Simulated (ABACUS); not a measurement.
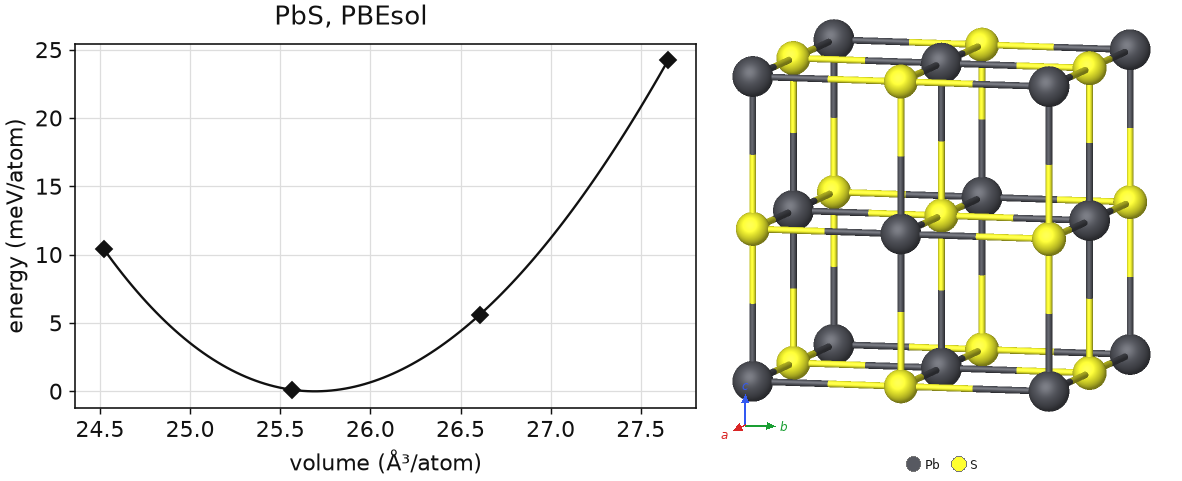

The figure shows the energy against volume for PbS, space group Fm-3m (No. 225). The conventional cell is drawn beside the plot.

Starting cell:
```xyz
2
Lattice="0.0000 2.9657 2.9657 2.9657 0.0000 2.9657 2.9657 2.9657 0.0000" Properties=species:S:1:pos:R:3 pbc="T T T"
Pb    0.0000    0.0000    0.0000
S     2.9657    2.9657    2.9657
```

How it was computed, with ABACUS 3.10.1: DFT in plane waves or numerical atomic orbitals with pseudopotentials, no spin polarisation; energies at scaled volumes of the given cell, shape and fractions fixed, counted from the fit's minimum, third-order Birch-Murnaghan fit. Level: PBEsol.

```tsv
setting	value
k mesh	6×6×6
occupations	Fermi–Dirac
smearing width	0.05 eV
potentials	PseudoDojo NC SR 0.4.1 PBEsol standard
wave cutoff	857.2 eV
density cutoff	3429 eV
program settings	basis pw
```

From this curve and the settings, what does the calculation give for the pressure at the same points?

The pressure falls from 2.92 GPa at volume 24.52 Å³/atom to −3.75 GPa at 27.65 Å³/atom, and changes sign near 25.7 Å³/atom.

```csv
volume (Å³/atom),pressure (GPa)
24.52,2.92
25.56,0.29
26.61,-1.93
27.65,-3.75
```

Keep in mind: spin-orbit coupling left out, heavy elements.

Timing: 5 timed runs behind this (PBEsol equation of state; inputs of 2 atoms) took 3 to 14 s of wall time each (median 3.9 s), on 4 MPI ranks of Intel Xeon Platinum 8488C (Sapphire Rapids). Launch command: `OMP_NUM_THREADS=1 mpirun -np 4 abacus > log`. The hosts were shared with other jobs, which can slow a run.
